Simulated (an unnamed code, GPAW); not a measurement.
# Accuracy in the optics of MnH2O2 (model structure)

Settings are changed, step by step, from a base run on MnH2O2 (model structure). The cell was made here by substitution or stacking, whether or not such a phase is known. The cell is first relaxed with the unnamed code.

Calculated with GPAW 26.7.0; DFT, LDA, plane-wave PAW (GPAW data sets), scalar-relativistic, RPA, optical limit.

### 1. The structure

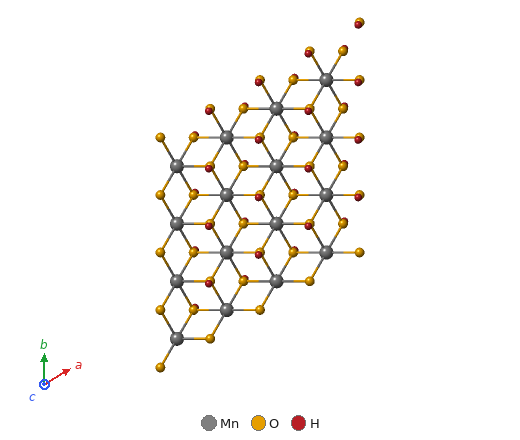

The starting structure, seen from above (manganese grey, oxygen orange, hydrogen red). 4×4×1 cells are drawn. Some periodic images of atoms are drawn too.

The cell holds 5 atoms: 1 Mn, 2 O and 2 H. Its edges and angles: a = 3.131 Å, b = 3.131 Å, c = 31.711 Å, α = 90.0°, β = 90.0°, γ = 60.0°. All Mg replaced by Mn in a single layer of MgH2O2. Vacuum lies along c. The height across the vacuum is the one that the program set for its solve, not the one typed.

### 2. Relaxation

The structure was built or cut out here, so it is relaxed before any spectrum is computed.

This step: DFT, LDA, plane-wave PAW, default files, scalar-relativistic, relaxation (unnamed code).

Input file input.yaml:

```yaml
crystal:
  lattice:
    - [3.1310853705, -3.0e-10, 0.0]
    - [1.56554269, 2.7115994695, 0.0]
    - [0.0, 0.0, 19.9770838]
  atoms:
    - { symbol: Mn, position: [0.3333333333, 0.3333333333, 0.5], spin: 4.0 }
    - { symbol: O, position: [3.33333e-05, 3.33333e-05, 0.5520372] }
    - { symbol: O, position: [0.6666333333, 0.6666333333, 0.4479628] }
    - { symbol: H, position: [0.9717333333, 0.9717333333, 0.5990063] }
    - { symbol: H, position: [0.6949333333, 0.6949333333, 0.4009937] }
  periodic: [true, true, false]
magnetization:
  spin_polarized: true
kpoints:
  mp_grid: { grid: [8, 8, 1] }
scf:
  occupations: { method: fermi_dirac, width: 0.05 }
hamiltonian:
  xc: lda
output:
  forces: true
  stress: true
relax:
  f_tol: 0.02
  max_steps: 50
  cell: {}
```

The run is started by

```sh
$ dft run input.yaml --threads 1 --pin off --max-ram 4096MiB --backend cpu --events-out ev --progress --plain --runs-dir out
```

Numbers of over 12 decimals in the logs are rounded to 6 here.

The log of the run:

```text
[...]
- [3.225418, 0.000399565, 0]
    - [1.613055, 2.793095, 0]
    - [0, 0, 31.711429]
  atoms:
    - { symbol: Mn, position: [0.333333, 0.3333333333, 0.314982] }
    - { symbol: O, position: [3.092986242023405e-5, 3.092986242023339e-5, 0.347758] }
    - { symbol: O, position: [0.666636, 0.666636, 0.282207] }
    - { symbol: H, position: [1.000046, 1.000046, 0.378422] }
    - { symbol: H, position: [0.666620, 0.666620, 0.251543] }
[key lines of the parts left out:]
SCF converged after 8 iterations
Magnetization: 4.9877 μB (16.9939 up, 12.0061 down)
Free energy (F): -4982.621863 eV
Fermi energy:    -1.914324 eV
P = ½ c Tr σ = 0.0150 N/m
```

The job ended after 2 min (1 thread of Arm Neoverse V1, shared host; peak memory 0.6 GiB).

With the open boundary the program solves in a cell lengthened to 31.7 Å along the normal; volumes below are of that cell.

The steps of the relaxation:

```csv
step,energy less that of the first step (eV),largest force component (eV/Å),volume (Å³)
1,0.0000,1.2022,269.24
2,-0.0642,0.2587,275.37
3,-0.0780,0.1598,282.34
4,-0.0818,0.0677,283.09
5,-0.0816,0.0378,283.43
6,-0.0817,0.0071,283.36
7*,-0.1002,0.0103,283.36
8,-0.0994,0.0237,284.97
9,-0.0988,0.0004,285.66
10*,-0.1011,0.0007,285.66
```

Relaxation steps marked * repeat the geometry before them on a plane-wave basis chosen anew for their cell, so energy and pressure can jump there.

The run keeps the 4 symmetry operations that it works with, so distortions that break them were not tested.

```csv
cell as run,before,after,change
a (Å),3.131,3.225,+3.0 %
b (Å),3.131,3.225,+3.0 %
γ (°),60.00,59.99,-0.0 %
```

The atoms that moved most (Å, along periodic axes as changes of fractional coordinates times the final cell, across vacuum about the mean position):

```csv
atom,dx,dy,dz,length
H5,-0.137,-0.079,-0.034,0.162
H4,0.137,0.079,0.034,0.162
```

Final coordinates:

```
Mn O H
1.0
     3.22542    0.00040    0.00000
     1.61306    2.79309    0.00000
     0.00000    0.00000   31.71143
Mn O H
1 2 2
Direct
  0.33333 0.33333 0.31498
  0.00003 0.00003 0.34776
  0.66664 0.66664 0.28221
  0.00005 0.00005 0.37842
  0.66662 0.66662 0.25154
```

The relaxation ends with a largest force component of 6.6e-4 eV/Å.

### 3. Ground state

First the ground state: is it a metal or has it a gap?

This step: DFT, LDA, plane-wave PAW (GPAW data sets), scalar-relativistic, ground state (GPAW 26.7.0).

The cell differs from the one that the last finished run ended in (c 31.711 → 19.977 Å).

Input file gs.py:

```python
from ase import Atoms
from ase.dft.bandgap import bandgap
from gpaw import GPAW, PW, FermiDirac

atoms = Atoms(['Mn', 'O', 'O', 'H', 'H'],
              cell=[[3.225187808508, -0.000000002942, 0.000000000000],
                    [1.612593906802, 2.793094572673, 0.000000000000],
                    [0.000000000000, 0.000000000000, 19.977083800000]],
              scaled_positions=[[0.333333333333, 0.333333333333, 0.500000000000],
                                [0.000000000000, 0.000000000000, 0.552026894400],
                                [0.666666666667, 0.666666666667, 0.447973105600],
                                [0.000000000000, 0.000000000000, 0.600702705100],
                                [0.666666666667, 0.666666666667, 0.399297294900]],
              pbc=[True, True, False])
atoms.set_initial_magnetic_moments([4.0, 0.0, 0.0, 0.0, 0.0])
atoms.calc = GPAW(mode=PW(450), xc='LDA', kpts={'size': (8, 8, 1), 'gamma': True},
                  occupations=FermiDirac(0.05), maxiter=150, txt='gs.txt')
print('energy (eV)', atoms.get_potential_energy())
print('Fermi level (eV)', atoms.calc.get_fermi_level())
print('valence electrons', atoms.calc.get_number_of_electrons())
print('gap (eV)', bandgap(atoms.calc, output=None)[0])
print('direct gap (eV)', bandgap(atoms.calc, direct=True, output=None)[0])
print('moments', atoms.get_magnetic_moments().round(3).tolist())
atoms.calc.write('gs.gpw')
```

The run is started by

```sh
$ OMP_NUM_THREADS=1 python gs.py
```

The log of the run:

```text
__  _  _
 | _ |_)|_||  |
 |__||  | ||/\| - 26.7.0

Versions:
  Python: 3.12.14
  ASE:    3.29.0
  Numpy:  2.5.5
  Scipy:  1.18.1
  Libxc:  7.0.0

Input parameters:
  mode=PW(ecut=450.000000),
  kpts=MonkhorstPack(size=(8, 8, 1), gamma=True),
  maxiter=150,
  occupations=Occupations(name='fermi-dirac', width=0.05, fixmagmom=False),
  xc=XC(name='LDA')

Diagonalizing LCAO Hamiltonian
Converting LCAO to pw mode

       H
[...]
|          9 |        -6.513 |     1.000 |        -5.507 |     1.000 |
[...]
|         21 |         2.468 |     0.000 |         2.967 |     0.000 |
|         22 |         3.755 |     0.000 |         4.027 |     0.000 |

No gap
No difference between direct/indirect transitions
vacuum-level: 1.715  # V

--- standard output ---
energy (eV) -32.341725
Fermi level (eV) -0.257545
valence electrons 29.0
gap (eV) 0.0
direct gap (eV) 0.0
moments [4.306, 0.082, 0.082, 0.007, 0.007]
[key lines of the parts left out:]
Converged in 13 steps
Free energy:     -32.345141
dipole moment: (-17.425730, -10.060750, 0.000014)  # |e|*Ang
```

Read-outs, printed or worked out from the files:

* energy: -32.34 eV
* Fermi energy: -0.2575 eV
* electrons: 29
* site moments: 4.306, 0.082, 0.082, 0.007, 0.007 μB

There are states at the Fermi level within the smearing, so the occupations stay smeared and the carriers get a Drude term.

### 4. Bands for the response

At the fixed density, many empty bands are solved on the mesh of the response, since the spectrum sums over them.

This step: DFT, LDA, plane-wave PAW (GPAW data sets), scalar-relativistic, bands at fixed density (GPAW 26.7.0).

Input file nscf.py:

```python
from ase.dft.bandgap import bandgap
from gpaw import GPAW, FermiDirac

calc = GPAW('gs.gpw').fixed_density(kpts={'size': (18, 18, 1), 'gamma': True}, nbands=62, convergence={'bands': 56},
                                    occupations=FermiDirac(0.05), txt='nscf.txt')
print('gap (eV)', bandgap(calc, output=None)[0])
print('direct gap (eV)', bandgap(calc, direct=True, output=None)[0])
print('top band over the Fermi level (eV)', min(calc.get_eigenvalues(kpt=k)[55] for k in range(len(calc.get_ibz_k_points()))) - calc.get_fermi_level())
calc.write('full.gpw', mode='all')
```

The run is started by

```sh
$ OMP_NUM_THREADS=1 python nscf.py
```

The log of the run:

```text
Diagonalizing LCAO Hamiltonian
Converting LCAO to pw mode
convergence criteria:
- Maximum integral of absolute [eigenst]ate change: 4e-08 eV^2 / valence electron
maximum number of iterations: 150

SCF iterations
|iter     |      energy | eigst |  dens |  magmom |
|iter:   1||             | +3.47 |       |  +4.9819|
|iter:   2||             | +2.18 |       |  +4.9819|
|iter:   3||             | +1.17 |       |  +4.9819|
[...]
|iter:  12||             | -6.45 |       |  +4.9819|
|iter:  13||             | -7.05 |       |  +4.9819|
|iter:  14||             | -7.65c|       |  +4.9819|
SCF steps: 14
  __  _  _
 | _ |_)|_||  |
 |__||  | ||/\| - 26.7.0

Versions:
  Python: 3.12.14
  ASE:    3.29.0
  Numpy:  2.5.5
  Scipy:  1.18.1
  Libxc:  7.0.0

Input parameters:
  mode=PW(ecut=450.000000),
  convergence={'bands': 56},
  gpts=array([16, 16, 98]),
  kpts=MonkhorstPack(size=(18, 18, 1), gamma=True),
  maxiter=150,
  nbands=62,
  occupations=Occupations(name='fermi-dirac', width=0.05, fixmagmom=False),
  parallel={},
  xc=XC(name='LDA')

--- standard output ---
gap (eV) 0.0
direct gap (eV) 0.0
top band over the Fermi level (eV) 18.981304
```

### 5. Dielectric function, RPA

Local fields let the induced charge screen the field inside the cell, which as a rule lowers ε, most along directions where the density is uneven.

This step: DFT, LDA, plane-wave PAW (GPAW data sets), scalar-relativistic, RPA, optical limit (GPAW 26.7.0).

Input file df.py:

```python
from gpaw.response.df import DielectricFunction

df = DielectricFunction('full.gpw', frequencies={'type': 'nonlinear', 'domega0': 0.03, 'omega2': 8},
                        ecut=50,
                        eta=0.15,
                        nbands=56,
                        truncation='2D',
                        rate=0.05,
                        txt='df.txt')
for direction in ['x', 'y', 'z']:
    df.get_polarizability(xc='RPA', direction=direction, filename=f'df_{direction}.csv')
```

The run is started by

```sh
$ OMP_NUM_THREADS=1 python df.py
```

The log of the run:

```text
Using integrator: PointIntegrator
NonLinearFrequencyDescriptor(from 0.000 to 102.839 eV, 543 points)
Nonperiodic BCs:  [False False  True]
Using integrator: PointIntegrator
NonLinearFrequencyDescriptor(from 0.000 to 102.839 eV, 543 points)
Nonperiodic BCs:  [False False  True]
Using integrator: PointIntegrator

Calculating chi0 body with:
    Ground state adapter containing:
    Number of spins: 2
    Number of kpoints: 324
    Number of irreducible kpoints: 37
    Number of completely occupied states: 12
    Number of partially occupied states: 19

[...]
Integral kind: spectral function wings

Calculating drude chi0 with:
    Number of frequency points:543
    Plasma frequency decay rate: 0.05 eV

    Ground state adapter containing:
    Number of spins: 2
    Number of kpoints: 324
    Number of irreducible kpoints: 37
    Number of completely occupied states: 12
    Number of partially occupied states: 19

Symmetries of q_c:
    Direct symmetries (Uq -> q): 6
    Indirect symmetries (TUq -> q): 6
In total 12 allowed symmetries.

37 groups of equivalent kpoints. 88.580247% reduction.

Integral kind: intraband
Plasma frequency:
[[0.74-0.j 0.  +0.j 0.  +0.j]
 [0.  +0.j 0.74-0.j 0.  +0.j]
 [0.  +0.j 0.  +0.j 0.01+0.j]]
```

This step gave:

| Quantity | Value |
| --- | --- |
| strongest absorbance peak | 14.12 eV |
| peak absorbance | 7.057 % |

The absorbance of the free sheet, E ∥ x or y has structure finer than the step of the table below, so its rows give means over 1 eV, whole bins alone (the curve runs from 0.305 to 19.0 eV). Peaks (eV: height): 7.7: 5.53, 14.1: 7.06, 15.9: 5.74.

Table of absorbance of the free sheet, E ∥ x or y by photon energy; means over each step:

```csv
photon energy (eV),"absorbance of the free sheet, E ∥ x or y (%)"
1,0.712
2,0.566
3,0.728
4,1.11
5,2.18
6,2.85
7,4.10
8,5.00
9,3.59
10,3.42
11,4.26
12,4.77
13,5.56
14,6.03
15,5.01
16,5.45
17,4.49
18,3.97
```

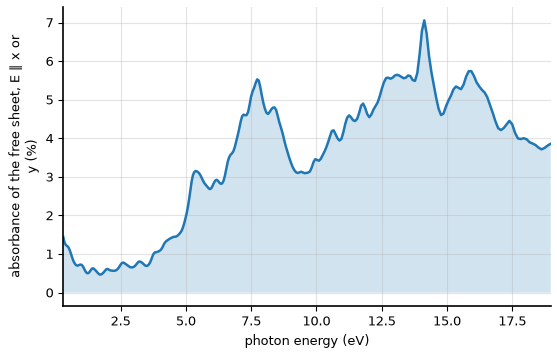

Absorbance of the free sheet, E ∥ x or y against photon energy.

### 6. Coarser mesh, 8×8×1

The spectrum is a sum over the zone, so the mesh is the first thing to converge.

This step: DFT, LDA, plane-wave PAW (GPAW data sets), scalar-relativistic, bands at fixed density (GPAW 26.7.0).

nscf.py, as its differences from that of step 4:

```diff
@@ -3,3 +3,3 @@
 
-calc = GPAW('gs.gpw').fixed_density(kpts={'size': (18, 18, 1), 'gamma': True}, nbands=62, convergence={'bands': 56},
+calc = GPAW('gs.gpw').fixed_density(kpts={'size': (8, 8, 1), 'gamma': True}, nbands=62, convergence={'bands': 56},
                                     occupations=FermiDirac(0.05), txt='nscf.txt')
```

The run is started by

```sh
$ OMP_NUM_THREADS=1 python nscf.py
```

The log of the run:

```text
Diagonalizing LCAO Hamiltonian
Converting LCAO to pw mode
convergence criteria:
- Maximum integral of absolute [eigenst]ate change: 4e-08 eV^2 / valence electron
maximum number of iterations: 150

SCF iterations
|iter     |      energy | eigst |  dens |  magmom |
|iter:   1||             | +3.47 |       |  +4.9819|
|iter:   2||             | +2.16 |       |  +4.9819|
|iter:   3||             | +1.14 |       |  +4.9819|
[...]
|iter:  12||             | -6.25 |       |  +4.9819|
|iter:  13||             | -6.88 |       |  +4.9819|
|iter:  14||             | -7.51c|       |  +4.9819|
SCF steps: 14
  __  _  _
 | _ |_)|_||  |
 |__||  | ||/\| - 26.7.0

Versions:
  Python: 3.12.14
  ASE:    3.29.0
  Numpy:  2.5.5
  Scipy:  1.18.1
  Libxc:  7.0.0

Input parameters:
  mode=PW(ecut=450.000000),
  convergence={'bands': 56},
  gpts=array([16, 16, 98]),
  kpts=MonkhorstPack(size=(8, 8, 1), gamma=True),
  maxiter=150,
  nbands=62,
  occupations=Occupations(name='fermi-dirac', width=0.05, fixmagmom=False),
  parallel={},
  xc=XC(name='LDA')

--- standard output ---
gap (eV) 0.0
direct gap (eV) 0.0
top band over the Fermi level (eV) 18.981304
```

### 7. Dielectric function on the coarser mesh, 8×8×1

A change of the response mesh tests the sum over the zone.

This step: DFT, LDA, plane-wave PAW (GPAW data sets), scalar-relativistic, RPA, optical limit (GPAW 26.7.0).

df.py, as its differences from that of step 5:

```diff
@@ -9,3 +9,3 @@
                         txt='df.txt')
-for direction in ['x', 'y', 'z']:
+for direction in ['x']:
     df.get_polarizability(xc='RPA', direction=direction, filename=f'df_{direction}.csv')
```

The run is started by

```sh
$ OMP_NUM_THREADS=1 python df.py
```

The log of the run:

```text
Using integrator: PointIntegrator
NonLinearFrequencyDescriptor(from 0.000 to 102.839 eV, 543 points)
Nonperiodic BCs:  [False False  True]
Using integrator: PointIntegrator
NonLinearFrequencyDescriptor(from 0.000 to 102.839 eV, 543 points)
Nonperiodic BCs:  [False False  True]
Using integrator: PointIntegrator

Calculating chi0 body with:
    Ground state adapter containing:
    Number of spins: 2
    Number of kpoints: 64
    Number of irreducible kpoints: 10
    Number of completely occupied states: 12
    Number of partially occupied states: 19

[...]
Integral kind: spectral function wings

Calculating drude chi0 with:
    Number of frequency points:543
    Plasma frequency decay rate: 0.05 eV

    Ground state adapter containing:
    Number of spins: 2
    Number of kpoints: 64
    Number of irreducible kpoints: 10
    Number of completely occupied states: 12
    Number of partially occupied states: 19

Symmetries of q_c:
    Direct symmetries (Uq -> q): 6
    Indirect symmetries (TUq -> q): 6
In total 12 allowed symmetries.

10 groups of equivalent kpoints. 84.375% reduction.

Integral kind: intraband
Plasma frequency:
[[0.76-0.j 0.  +0.j 0.  +0.j]
 [0.  +0.j 0.76-0.j 0.  +0.j]
 [0.  +0.j 0.  +0.j 0.01+0.j]]
```

The sum runs over mesh points 0.28 Å⁻¹ apart with no interpolation, so peaks are partly noise of the mesh, and the Drude plasma energy, a sum over the Fermi surface, isn't converged.

The absorbance of the free sheet has structure finer than the step of the table below, so its rows give means over 2 eV, whole bins alone (the curve runs from 0.305 to 19.0 eV). Peaks (eV: height): base run 7.7: 5.53, 14.1: 7.06, 15.9: 5.74; dielectric function on the coarser mesh, 8×8×1 5.6: 3.33, 7.7: 5.81, 11.6: 5.59, 12.4: 5.82, 14.1: 6.82, 16.2: 5.92, 17.7: 4.77.

The runs together. Absorbance of the free sheet against photon energy; means over each step:

```csv
photon energy (eV),base run (%),"dielectric function on the coarser mesh, 8×8×1 (%)"
2,0.608,0.665
4,1.14,1.16
6,3.02,3.04
8,4.65,4.61
10,3.52,3.56
12,4.88,4.82
14,5.62,5.69
16,5.19,5.14
```

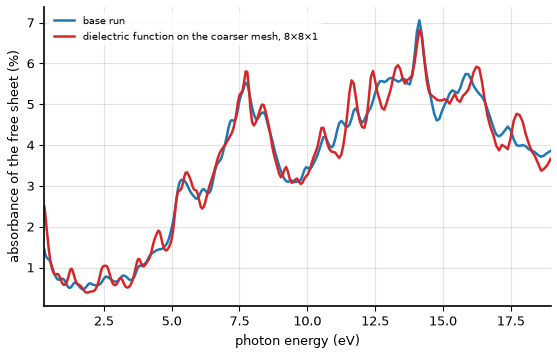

Absorbance of the free sheet, plotted against photon energy.

### 8. Outcome

* strongest absorbance peak: 14.1 eV
* peak absorbance: 7.06 %

**Reading.** In the base run the highest peak of the absorbance, the carriers’ rise at the lowest energies apart, is 7.1 % of normally incident light, at 14.12 eV (E ∥ x, up to 19 eV). The carriers' damping of 0.05 eV is typed, not computed; it shapes the response at the lowest energies. The magnetic state comes from one start and need not be the lowest. The sum runs over mesh points, so small or evenly spaced maxima can still be ripples of the mesh. The curves end at 19 eV, about where the summed bands run out. GPAW gives the polarisability directly, with the Coulomb interaction cut off across the sheet. In this version of GPAW the matrix elements of the optical limit are incomplete, which can lower ε − 1 by up to a tenth where first-row anions or d states rule, and shift it by more in d metals. GPAW's carrier term has the form −ωp²/(ω + i·rate)², which damps like twice the rate and fails at low energy, so the curves leave the lowest energies out.

[Machine, clock and banner lines and Python warnings are left out of the logs.]

[Logs are printed without paths, hosts, clocks, repeated set-up lines and the standing remarks that a program may print on its own settings, such as how far it seeks lower states.]

[Hosts, paths, dates, database ids (printed as entryN), source tags and the programs' standing remarks are cut or masked in the printed files.]
